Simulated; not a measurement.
**Single-point calculation, with input and output: CH5AlB2**

System: CH5AlB2.
Method: RKS PBE-D4/def2-TZVPP.

The geometry comes from this level: PBE0-D4/def2-TZVP.

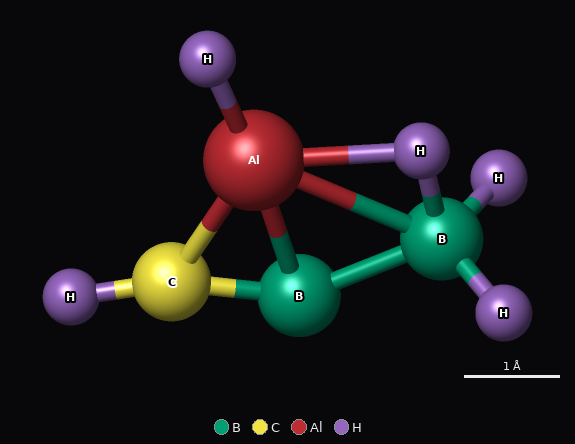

Figure 1. The input geometry (ball-and-stick view, seen at a tilt). Sticks mark near contacts. Bond lengths as drawn: Al–B 2.04 to 2.31 Å, Al–C 1.96 Å, Al–H 1.57 to 1.77 Å, B–B 1.70 Å, B–C 1.37 Å, B–H 1.20 to 1.31 Å and C–H 1.07 Å.

### The input
```yaml
crystal:
  periodic: [false, false, false]
  atoms:
    - {symbol: B, position_ang: [-0.037163, 1.536073, -0.983570]}
    - {symbol: B, position_ang: [-0.704461, -0.021456, -1.071181]}
    - {symbol: C, position_ang: [-0.790087, -1.199883, -0.387244]}
    - {symbol: Al, position_ang: [0.299051, 0.001388, 0.709376]}
    - {symbol: H, position_ang: [-0.840716, 2.419903, -0.833576]}
    - {symbol: H, position_ang: [0.840750, 1.752209, -1.778470]}
    - {symbol: H, position_ang: [-1.064594, -2.213368, -0.158008]}
    - {symbol: H, position_ang: [1.030098, -0.098906, 2.093008]}
    - {symbol: H, position_ang: [0.635763, 1.638609, 0.139556]}
basis:
  gaussian: {orbitals: def2-TZVPP}
hamiltonian: {xc: pbe, dispersion: d4}
```

Launched with:
```bash
dft run in.yaml --threads 2 --pin off --events-out ev --progress --plain --max-ram 4352MiB
```

### Log
```
Functional definition: PBE
  name "PBE"
  cite "Perdew, Burke & Ernzerhof, Phys. Rev. Lett. 77, 3865 (1996) doi:10.1103/PhysRevLett.77.3865"
  parent pbe
  parameter kappa = 0.804
  parameter beta = 0.06672455060314922
  exchange = pbe_x(kappa = kappa, mu = beta*pi^2/3)
  correlation = pbe_c(beta = beta)
1082 factors; their error is unknown
mean field evaluation 1: about -9045.0218 eV, gradient 7.3e1 eV
mean field evaluation 2: about -8999.6426 eV, gradient 1.2e2 eV
mean field evaluation 4: about -9058.8374 eV, gradient 1.4e1 eV
mean field evaluation 8: about -9059.4933 eV, gradient 1.1e-1 eV
mean field evaluation 16: about -9059.4822 eV, gradient 3.9e-4 eV
mean field -9059.48218078 eV, -332.9298294060 hartree, gradient 8.9e-6 eV, S^2 0.000000; 0 other end points of the search recorded, 0 dependent functions left out
reference -9059.48222821 eV, -332.9298311492 hartree; 17, 17 occupied and 188, 188 virtual orbitals, 1082 factors
Total energy: -9059.65315684 eV, -332.9361126606 hartree
```

### Results in brief

| quantity | value |
| --- | --- |
| outcome | converged |
| total energy | −9059.6532 eV |
| mean-field energy | −9059.4822 eV |
| dispersion energy | −0.1709 eV |
| SCF solution under orbital rotations | stable |
| hardware | 2 threads of Intel Xeon @ 2.50GHz, 11 GiB of memory available, shared host |
| wall time | 3 s (CPU time 5.6 s) |
| peak memory | 0.23 GiB |
